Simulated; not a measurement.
# Simulated XPS, UPS and emission spectra of Li2O, part 2 of 3

Aim: the valence spectrum of Li2O from He I to hard X-rays, and which orbitals make each feature.

DFT, PBE, plane-wave PAW, default files, scalar-relativistic (the session's first sound run).

So far. Step 2 (Self-consistent run, DOS and bands): At this level the gap is 5.00 eV on the path.

## (3) With PBEsol

This step: DFT, PBEsol, plane-wave PAW, default files, scalar-relativistic.

The run is repeated with PBEsol on the same cell, to see how much the levels hang on the functional.

File input.yaml:

```yaml
crystal:
  lattice:
    - [0.0, 2.305, 2.305]
    - [2.305, 0.0, 2.305]
    - [2.305, 2.305, 0.0]
  atoms:
    - { symbol: O, position: [0.0, 0.0, 0.0] }
    - { symbol: Li, position: [0.75, 0.75, 0.75] }
    - { symbol: Li, position: [0.25, 0.25, 0.25] }
kpoints:
  mp_grid: { grid: [10, 10, 10] }
  band_path:
    path:
      - [[0.0, 0.0, 0.0], [0.5, 0.0, 0.5], [0.625, 0.25, 0.625]]
      - [[0.375, 0.375, 0.75], [0.0, 0.0, 0.0], [0.5, 0.5, 0.5], [0.5, 0.25, 0.75], [0.5, 0.0, 0.5]]
    npoints: 15
scf:
  occupations: { method: fermi_dirac, width: 0.02 }
  n_extra_bands: 10
hamiltonian:
  xc: pbesol
  pseudopotentials: { kind: paw }
output:
  forces: true
  stress: true
  dos:
    projected: true
    de: 0.05
    e_range: [-28, 12]
    nscf_kmesh: { grid: [18, 18, 18] }
  fatbands: true
```

The run is started by

```bash
$ dft run input.yaml --threads 2 --pin off --max-ram 4096MiB --backend cpu --events-out ev --progress --plain --runs-dir out
```

Numbers of over 12 decimals in the logs are rounded to 6 here.

The program printed:

```text
[...]
Crystal: 3 atoms, lattice volume = 24.493 Å³
Basis set: ecut = 420 eV, 531 PW (Γ), exchange–correlation on 48×48×48 points (8 copies of the dense FFT grid, shifted against one another)
Bands: 16, of which v1, the nominal top of the filled ones, is band 6 counted from 1 (5 counted from 0)
Symmetry: 48 space group operations
[...]
k-points: 47 of 1000
[...]
SCF iter   1: F=—  HF=-969.889370 eV  |F-HF|=—  |Δ(HF+E_count)|=         —  Δρ=1.31e-2  dr2=3.59e-2  ethr=1.77e-3  ⟨swp⟩=5.2  Hψ=3448  notcnv=0  defer=14
[...]
SCF iter   6: F=-969.878380 eV  HF=-969.878380 eV  |F-HF|=6.67e-11  |Δ(HF+E_count)|=   3.16e-9  Δρ=5.65e-7  dr2=4.22e-11  ethr=1.24e-11  ⟨swp⟩=4.3  Hψ=3079  notcnv=0
SCF 1 converged in 6 iterations: F = -969.878380 eV  dr2 = 4.22e-11
[...]
NSCF: frozen V_eff on 92 k-points
[...]
SCF converged after 6 iterations
Free energy (F): -969.878380 eV
[...]
Internal energy: -969.878380 eV  (E = F + TS)
E sigma→0 (E₀):  -969.878380 eV
Fermi energy:    5.281284 eV
[...]
--- Stress (GPa, compression-positive) ---
       -1.571592       0.000000       0.000000
       -0.000000      -1.571592      -0.000000
        0.000000       0.000000      -1.571592
  P = ⅓ Tr σ = -1.5716 GPa (-15.716 kbar)
--- Band table (eV; the first three rows and the last of 47) ---
  k-point 0: bands = [... 2 lower, -12.5030, 2.8527, 2.8527, 2.8527, 8.0534, 14.7136, 14.7136, 14.7136, ... 6 higher]
  k-point 1: bands = [... 2 lower, -12.4838, 2.5053, 2.8053, 2.8053, 8.3305, 14.7355, 14.8603, 14.8603, ... 6 higher]
  k-point 2: bands = [... 2 lower, -12.4317, 1.7072, 2.6839, 2.6839, 9.0265, 14.6676, 15.1301, 15.1301, ... 6 higher]
  k-point 46: bands = [... 2 lower, -12.2255, 1.0203, 1.3114, 1.3737, 9.6019, 13.5995, 16.7431, 17.1155, ... 6 higher]
```

Run time: 2.1 s. Hardware: 2 threads of Intel Xeon 6975P-C (Granite Rapids), shared host; peak memory 0.35 GiB.

This step gave:

| Quantity | Value |
| --- | --- |
| free energy | -969.8784 eV |
| Fermi energy | 5.281 eV |
| pressure | -1.572 GPa |
| gap on the k-mesh | 4.845 eV |
| share of occupied states in no projected shell | 0.0193 of the occupied states in the window |
| gap on the path | 4.845 eV |
| least direct gap on the path | 5.201 eV |

The electronic bands at the labelled points (eV, zero at the valence-band maximum; v1 is the highest filled band, c1 the lowest empty one):

```
    point     v3     v2     v1    c1
        Γ   0.00   0.00   0.00  5.20
        X  -1.61  -1.41  -1.41  4.84
        U  -2.06  -1.53  -1.11  6.44
jump to K  -2.06  -1.53  -1.11  6.44
        Γ   0.00   0.00   0.00  5.20
        L  -2.82  -0.45  -0.45  9.13
        W  -1.87  -1.51  -1.51  7.07
        X  -1.61  -1.41  -1.41  4.84
```

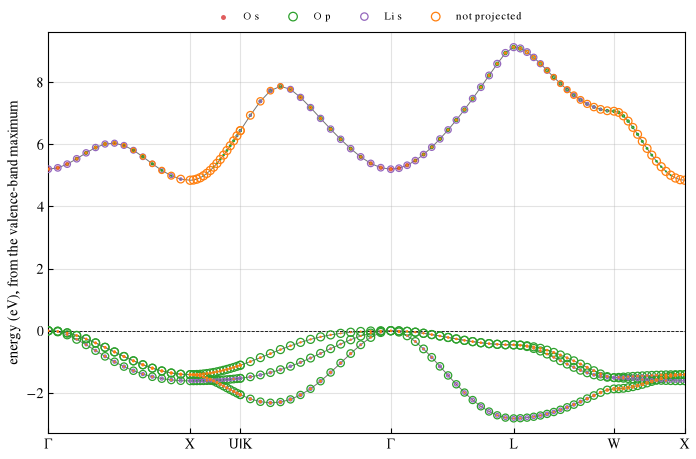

Electronic bands along the path; dots are coloured as in the legend, and their area grows with the weight.

Maxima picked by a test of local sharpness, so broad peaks and shoulders can be missing; peaks within 0.45 eV of a curve's cut are left out. Valence peaks, by row:

```
photon energy (eV)  binding energy (eV)  height (% of the maximum within 13 eV)  main shell  its share (%)
              21.2                 0.91                                     100        O 2p          98.96
               100                15.16                                    38.5        O 2s          99.03
               100                 0.91                                     100        O 2p          99.38
              1487                15.16                                   838.3        O 2s          99.85
              1487                 0.96                                     100        O 2p          91.19
              5415                15.16                                    1721        O 2s          99.91
              5415                 1.11                                   61.43        O 2p          68.27
              5950                15.16                                    1721        O 2s          99.91
              5950                 1.11                                   57.34        O 2p          66.08
```

Spectra as before, but with a recipe of its own (widths, and in some runs the light), which changes peak heights and what is resolved: Gaussian 0.6 eV, Lorentzian 0.2 eV plus 0.05 times the binding energy, linear light, analyser at 30°, Fermi edge at 300 K; some photon energies differ too.

The two runs compared:

```
                         quantity  this run  base run  difference
             gap on the path (eV)    4.8448    5.0043      -0.159
least direct gap on the path (eV)    5.2007    5.3122      -0.111
           gap on the k-mesh (eV)    4.8448    5.0043      -0.159
```

One result that differs is the gap on the path, 4.84 eV against 5.00 eV.

At this level the gap is 4.84 eV on the path.

## (4) A hybrid functional

This step: DFT, HSE06, plane-wave PAW, default files, scalar-relativistic.

Exact exchange corrects much of the semilocal gap error, at a far higher cost.

input.yaml, the sections that differ from step 3:

```yaml
kpoints:
  mp_grid: { grid: [8, 8, 8] }
hamiltonian:
  xc: hse06
  pseudopotentials: { kind: paw }
output:
  forces: true
  dos:
    projected: true
    de: 0.05
    e_range: [-28, 12]
    method: { smearing: { sigma: 0.15, scheme: gaussian } }
# crystal, scf: as in step 3
```

The program printed:

```text
[...]
Crystal: 3 atoms, lattice volume = 24.493 Å³
Basis set: ecut = 420 eV, 531 PW (Γ), exchange–correlation on 48×48×48 points (8 copies of the dense FFT grid, shifted against one another)
Bands: 16, of which v1, the nominal top of the filled ones, is band 6 counted from 1 (5 counted from 0)
Symmetry: 48 space group operations
[...]
k-points: 29 of 512
[...]
SCF iter   1: F=—  HF=-979.862121 eV  |F-HF|=—  |Δ(HF+E_count)|=         —  Δρ=8.47e-4  dr2=1.12e-4  ethr=1.77e-3  ⟨swp⟩=2.0  Hψ=3043  notcnv=0
[...]
SCF iter   2: F=-979.862198 eV  HF=-979.862186 eV  |F-HF|=1.22e-5  |Δ(HF+E_count)|=   6.54e-5  Δρ=4.00e-4  dr2=2.52e-5  ethr=9.37e-7  ⟨swp⟩=2.5  Hψ=703  notcnv=0  defer=4
SCF 1 stopped early in 2 iterations: F = -979.862198 eV  dr2 = 2.52e-5
[...]
Exchange kernel: α = 0.2500, screened, ω = 0.2079 Å⁻¹, Wigner–Seitz truncation, v(0) = 1046.8517 eV·Å³, q-mesh 8×8×8, nearest image of the exchange supercell L = 26.08 Å, pair-density grid 15×15×15, without the augmentation charges, whose exchange is taken in its separable form by FFT convolution over the k-point mesh (sized by the pseudopotential files, 18×18×18 at the most), smooth part of the exact exchange by density-matrix convolution
Frozen-core exchange: fock
SCF iter   1: F=—  HF=-979.823151 eV  |F-HF|=—  |Δ(HF+E_count)|=         —  Δρ=6.19e-3  dr2=9.06e-3  ethr=2.10e-6  ⟨swp⟩=5.6  Hψ=1977  notcnv=0
[...]
SCF iter   6: F=-979.823216 eV  HF=-979.823222 eV  |F-HF|=5.46e-6  |Δ(HF+E_count)|=   7.96e-6  Δρ=3.85e-5  dr2=1.78e-7  ethr=1.77e-7  ⟨swp⟩=2.4  Hψ=665  notcnv=0
SCF 2 stopped early in 6 iterations: F = -979.823216 eV  dr2 = 1.78e-7
hybrid outer 1: dexx = +3.332e-3 eV, tail = 4.66e-6 eV
[...]
Frozen-core exchange: fock
SCF iter   1: F=—  HF=-979.823255 eV  |F-HF|=—  |Δ(HF+E_count)|=         —  Δρ=1.11e-5  dr2=8.34e-9  ethr=1.94e-7  ⟨swp⟩=4.3  Hψ=1262  notcnv=0
[...]
SCF iter   2: F=-979.823255 eV  HF=-979.823255 eV  |F-HF|=4.78e-9  |Δ(HF+E_count)|=   5.75e-8  Δρ=6.10e-6  dr2=5.01e-9  ethr=5.18e-11  ⟨swp⟩=4.0  Hψ=1022  notcnv=0
SCF 3 converged in 2 iterations: F = -979.823255 eV  dr2 = 5.01e-9
  Residual-converged pass: ⟨swp⟩=1.6  Hψ=494  notcnv=0  max |occ|·‖R‖ = 6.3e-6 eV (tolerance 6.7e-6 eV)  dr2=5.01e-9  dr2_onsite=3.81e-10  max |Δocc| = 0.0e0
hybrid outer 2: dexx = +2.313e-8 eV, tail = 1.15e-8 eV, Δε = 1.50e-3 eV (about 9.48e-5 eV left of the loop's levels)
hybrid SCF converged: 2 outer / 8 inner (+2 warm-up), last move |dexx| = 2.31e-8 eV, tail = 1.15e-8 eV
Stability not checked: this state was not tested for a lower state beside it, because the functional holds exact exchange (a hybrid, or Hartree-Fock), whose exchange loop this test does not read (fock_operator; see scf.lower_state_search)
Free energy (F): -979.823255 eV
Frozen-core exchange: fock
[...]
Internal energy: -979.823255 eV  (E = F + TS)
E sigma→0 (E₀):  -979.823255 eV
Fermi energy:    5.056995 eV
[...]
--- Band table (eV; the first three rows and the last of 29) ---
  k-point 0: bands = [... 2 lower, -15.1673, 1.7569, 1.7569, 1.7569, 8.7202, 15.6404, 15.6404, 15.6404, ... 6 higher]
  k-point 1: bands = [... 2 lower, -15.1341, 1.2240, 1.6803, 1.6803, 9.1565, 15.6840, 15.8690, 15.8690, ... 6 higher]
  k-point 2: bands = [... 2 lower, -15.0499, 0.1142, 1.5038, 1.5038, 10.2194, 15.4951, 16.1258, 16.1258, ... 6 higher]
  k-point 28: bands = [... 2 lower, -14.8546, -0.1357, 0.1398, 0.1398, 10.6295, 14.1764, 18.1196, 18.1196, ... 6 higher]
```

Run time: 5.4 s. Hardware: 2 threads; peak memory 1.3 GiB; 10 s of CPU time.

Numbers from this step:

```
free energy                                    : -979.8233 eV
Fermi energy                                   : 5.057 eV
gap on the k-mesh                              : 6.597 eV
share of occupied states in no projected shell : 0.0177 of the occupied states in the window
```

The two runs compared:

```
              quantity  this run  base run  difference
gap on the k-mesh (eV)    6.5972    5.0043        1.59
```

One result that differs is the gap on the k-mesh, 6.60 eV against 5.00 eV.

## (5) With r²SCAN

This step: DFT, r2SCAN, plane-wave PAW, default files, scalar-relativistic.

The run is repeated with r²SCAN on the same cell, to see how much the levels hang on the functional.

input.yaml, the sections that differ from step 4:

```yaml
kpoints:
  mp_grid: { grid: [10, 10, 10] }
  band_path:
    path:
      - [[0.0, 0.0, 0.0], [0.5, 0.0, 0.5], [0.625, 0.25, 0.625]]
      - [[0.375, 0.375, 0.75], [0.0, 0.0, 0.0], [0.5, 0.5, 0.5], [0.5, 0.25, 0.75], [0.5, 0.0, 0.5]]
    npoints: 15
hamiltonian:
  xc: r2scan
  pseudopotentials: { kind: paw }
output:
  forces: true
  stress: true
  dos:
    projected: true
    de: 0.05
    e_range: [-28, 12]
    nscf_kmesh: { grid: [18, 18, 18] }
  fatbands: true
# crystal, scf: as in step 4
```

The program printed:

```text
[...]
Crystal: 3 atoms, lattice volume = 24.493 Å³
Basis set: ecut = 500 eV, 609 PW (Γ), exchange–correlation on 96×96×96 points (64 copies of the dense FFT grid, shifted against one another)
Bands: 16, of which v1, the nominal top of the filled ones, is band 6 counted from 1 (5 counted from 0)
Symmetry: 48 space group operations
[...]
k-points: 47 of 1000
[...]
SCF iter   1: F=—  HF=-982.101423 eV  |F-HF|=—  |Δ(HF+E_count)|=         —  Δρ=6.77e-3  dr2=1.25e-2  dr2_τ=6.01e-2  ethr=1.77e-3  ⟨swp⟩=5.8  Hψ=3599  notcnv=0  defer=46
[...]
SCF iter   6: F=-982.193139 eV  HF=-982.193139 eV  |F-HF|=3.44e-8  |Δ(HF+E_count)|=   1.78e-7  Δρ=2.74e-5  dr2=5.68e-8  dr2_τ=8.96e-9  ethr=8.33e-10  ⟨swp⟩=6.7  Hψ=3673  notcnv=0
SCF 1 converged in 6 iterations: F = -982.193139 eV  dr2 = 5.68e-8
[...]
SCF converged after 6 iterations
Free energy (F): -982.193139 eV
[...]
Internal energy: -982.193139 eV  (E = F + TS)
E sigma→0 (E₀):  -982.193139 eV
Fermi energy:    5.431997 eV
[...]
--- Stress (GPa, compression-positive) ---
       -2.016027      -0.000000       0.000000
       -0.000000      -2.016027       0.000000
        0.000000      -0.000000      -2.016027
  P = ⅓ Tr σ = -2.0160 GPa (-20.160 kbar)
--- Band table (eV; the first three rows and the last of 47) ---
  k-point 0: bands = [... 2 lower, -13.8446, 2.5683, 2.5683, 2.5683, 8.5808, 15.6619, 15.6619, 15.6619, ... 6 higher]
  k-point 1: bands = [... 2 lower, -13.8253, 2.2335, 2.5216, 2.5216, 8.8604, 15.6724, 15.8099, 15.8099, ... 6 higher]
  k-point 2: bands = [... 2 lower, -13.7734, 1.4556, 2.4043, 2.4043, 9.5765, 15.5685, 16.0669, 16.0669, ... 6 higher]
  k-point 46: bands = [... 2 lower, -13.5676, 0.8171, 1.0301, 1.1061, 10.1768, 14.4017, 17.7042, 18.0762, ... 6 higher]
```

Elapsed: 3 s, on 2 threads; peak memory 0.41 GiB; 4.8 s of CPU time.

Numbers from this step:

```
free energy                                    : -982.1931 eV
Fermi energy                                   : 5.432 eV
pressure                                       : -2.016 GPa
gap on the k-mesh                              : 5.715 eV
share of occupied states in no projected shell : 0.0178 of the occupied states in the window
gap on the path                                : 5.715 eV
least direct gap on the path                   : 6.013 eV
```

The electronic bands at the labelled points (eV, zero at the valence-band maximum; v1 is the highest filled band, c1 the lowest empty one):

```
    point     v3     v2     v1     c1
        Γ   0.00   0.00   0.00   6.01
        X  -1.62  -1.38  -1.38   5.71
        U  -2.00  -1.53  -1.08   7.31
jump to K  -2.00  -1.53  -1.08   7.31
        Γ   0.00   0.00   0.00   6.01
        L  -2.77  -0.44  -0.44  10.11
        W  -1.79  -1.50  -1.50   7.92
        X  -1.62  -1.38  -1.38   5.71
```

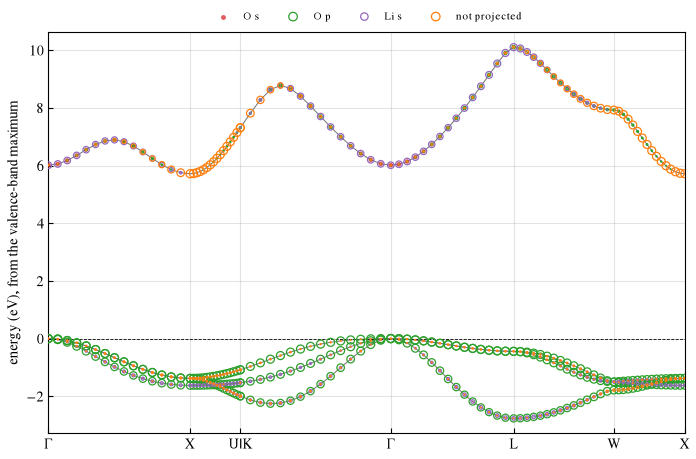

Electronic bands along the path; dots are coloured as in the legend, and their area grows with the weight.

The DOS has structure finer than the step of the table below, so its rows give means over 2 eV, whole bins alone (the curve runs from -17.9 to 14.8 eV). Peaks (eV: height): total -16.2: 12.8, -1.3: 3.58; O 2p -2.2: 1.86, -1.3: 3.29; Li 2s -16.2: 1.12, -2.2: 0.307, 8.5: 0.340, 11.3: 0.619; Li 2p* 8.0: 0.438, 11.5: 0.731, 13.5: 1.64, 14.4: 1.55; O 2s -16.2: 11.6.

* holds the states left over by the projection beside any projected weight of its own. The DOS by E, zero at the valence-band maximum; means over each step; values in states/eV/cell:

```
E (eV)   total    O 2p   Li 2s  Li 2p*     O 2s
   -16   1.000  7.5e-5   0.106       0    0.891
   -14       0       0       0       0        0
   -12       0       0       0       0        0
   -10       0       0       0       0        0
    -8       0       0       0       0        0
    -6       0       0       0       0        0
    -4       0       0       0       0        0
    -2    1.72    1.51   0.163  0.0402  0.00864
     0    1.28    1.23  0.0190  0.0309  0.00179
     2       0       0       0       0        0
     4       0       0       0       0        0
     6   0.188  0.0116  0.0696  0.0881   0.0184
     8   0.736  0.0823   0.305   0.302   0.0470
    10  0.0850  0.0107  0.0524  0.0191  0.00276
    12   0.773  0.0145   0.309   0.432   0.0174
```

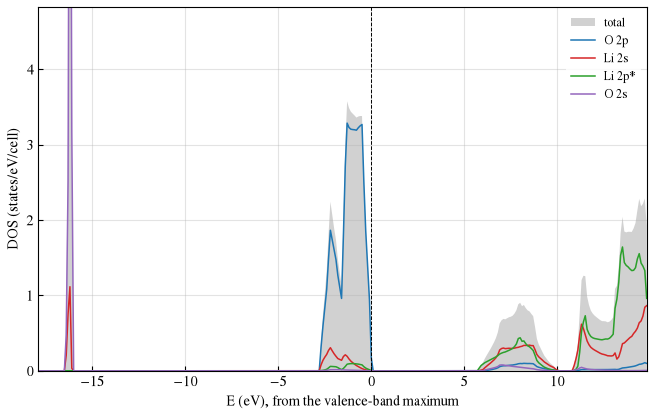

DOS against E. The peaks of deep states run off the scale.

The two runs compared:

```
                         quantity  this run  base run  difference
             gap on the path (eV)    5.7147    5.0043       0.710
least direct gap on the path (eV)    6.0125    5.3122       0.700
           gap on the k-mesh (eV)    5.7147    5.0043       0.710
```

One result that differs is the gap on the path, 5.71 eV against 5.00 eV.

At this level the gap is 5.71 eV on the path.

## (6) A coarser DOS mesh

This step: DFT, PBE, plane-wave PAW, default files, scalar-relativistic.

A coarser mesh is cheaper; this run shows what it does to the DOS. The DOS is also smeared by Gaussians here, in place of tetrahedra.

input.yaml, the sections that differ from step 5:

```yaml
kpoints:
  mp_grid: { grid: [10, 10, 10] }
hamiltonian:
  xc: pbe
  pseudopotentials: { kind: paw }
output:
  forces: true
  stress: true
  dos:
    projected: true
    de: 0.05
    e_range: [-28, 12]
    nscf_kmesh: { grid: [10, 10, 10] }
    method: { smearing: { sigma: 0.1, scheme: gaussian } }
# crystal, scf: as in step 5
```

The program printed:

```text
[...]
Crystal: 3 atoms, lattice volume = 24.493 Å³
Basis set: ecut = 420 eV, 531 PW (Γ), exchange–correlation on 48×48×48 points (8 copies of the dense FFT grid, shifted against one another)
Bands: 16, of which v1, the nominal top of the filled ones, is band 6 counted from 1 (5 counted from 0)
Symmetry: 48 space group operations
[...]
k-points: 47 of 1000
[...]
SCF iter   1: F=—  HF=-979.862034 eV  |F-HF|=—  |Δ(HF+E_count)|=         —  Δρ=4.92e-4  dr2=9.77e-6  ethr=1.77e-3  ⟨swp⟩=5.4  Hψ=3483  notcnv=0  defer=22
[...]
SCF iter   6: F=-979.862093 eV  HF=-979.862093 eV  |F-HF|=5.68e-13  |Δ(HF+E_count)|=  1.35e-10  Δρ=8.34e-8  dr2=7.20e-13  ethr=1.00e-12  ⟨swp⟩=4.1  Hψ=2874  notcnv=0
SCF 1 converged in 6 iterations: F = -979.862093 eV  dr2 = 7.20e-13
[...]
SCF converged after 6 iterations
Free energy (F): -979.862093 eV
[...]
Internal energy: -979.862093 eV  (E = F + TS)
E sigma→0 (E₀):  -979.862093 eV
Fermi energy:    5.481385 eV
[...]
--- Stress (GPa, compression-positive) ---
        0.847779       0.000000       0.000000
        0.000000       0.847779       0.000000
        0.000000      -0.000000       0.847779
  P = ⅓ Tr σ = 0.8478 GPa (8.478 kbar)
--- Band table (eV; the first three rows and the last of 47) ---
  k-point 0: bands = [... 2 lower, -12.4790, 2.9729, 2.9729, 2.9729, 8.2851, 14.9530, 14.9530, 14.9530, ... 6 higher]
  k-point 1: bands = [... 2 lower, -12.4596, 2.6321, 2.9262, 2.9262, 8.5603, 14.9731, 15.0995, 15.0995, ... 6 higher]
  k-point 2: bands = [... 2 lower, -12.4071, 1.8466, 2.8067, 2.8067, 9.2549, 14.9016, 15.3707, 15.3707, ... 6 higher]
  k-point 46: bands = [... 2 lower, -12.1987, 1.1796, 1.4454, 1.5116, 9.8622, 13.8328, 16.9706, 17.3395, ... 6 higher]
```

Run time: 1.4 s. Hardware: 2 threads; peak memory 0.35 GiB.

This step gave:

```
free energy                                    : -979.8621 eV
Fermi energy                                   : 5.481 eV
pressure                                       : 0.8478 GPa
gap on the k-mesh                              : 5.004 eV
share of occupied states in no projected shell : 0.0187 of the occupied states in the window
```

Maxima picked by a test of local sharpness, so broad peaks and shoulders can be missing; peaks within 0.45 eV of a curve's cut are left out. Valence peaks, by row:

```
photon energy (eV)  binding energy (eV)  height (% of the maximum within 13 eV)  main shell  its share (%)
              21.2               0.8416                                     100        O 2p          99.33
               100                15.24                                   26.37        O 2s          98.98
               100               0.8416                                     100        O 2p          99.47
               600                15.24                                   181.3        O 2s          99.75
               600               0.8416                                     100        O 2p          97.43
              1487                15.24                                   426.9        O 2s          99.85
              1487               0.8416                                     100        O 2p          94.27
              9252                15.24                                    1067        O 2s          99.93
              9252                1.242                                   52.59        O 2p          66.73
              9252               0.8416                                   52.05        O 2p           73.8
```

Spectra as before, but with a recipe of its own (widths, and in some runs the light), which changes peak heights and what is resolved: Gaussian 0.15 eV, Lorentzian 0.2 eV plus 0.08 times the binding energy, unpolarised light, analyser at 60°, Fermi edge at 77 K; some photon energies differ too.

Side by side:

```
              quantity  this run  base run  difference
gap on the k-mesh (eV)    5.0043    5.0043    -2.7e-15
```

[end of part 2 of 3]

[Logs are printed without paths, hosts, clocks, repeated set-up lines and the standing remarks that a program may print on its own settings, such as how far it seeks lower states.]

[Hosts, paths, dates, database ids (printed as entryN), source tags and the programs' standing remarks are cut or masked in the printed files.]

[Maps of the electrostatic potential energy from the program leave out the sawtooth potential of an applied field or a dipole correction, so their vacuum need not be flat; work functions include it.]

[Peak lists hold at most the 14 tallest peaks of each spectrum; further lines can be left out.]
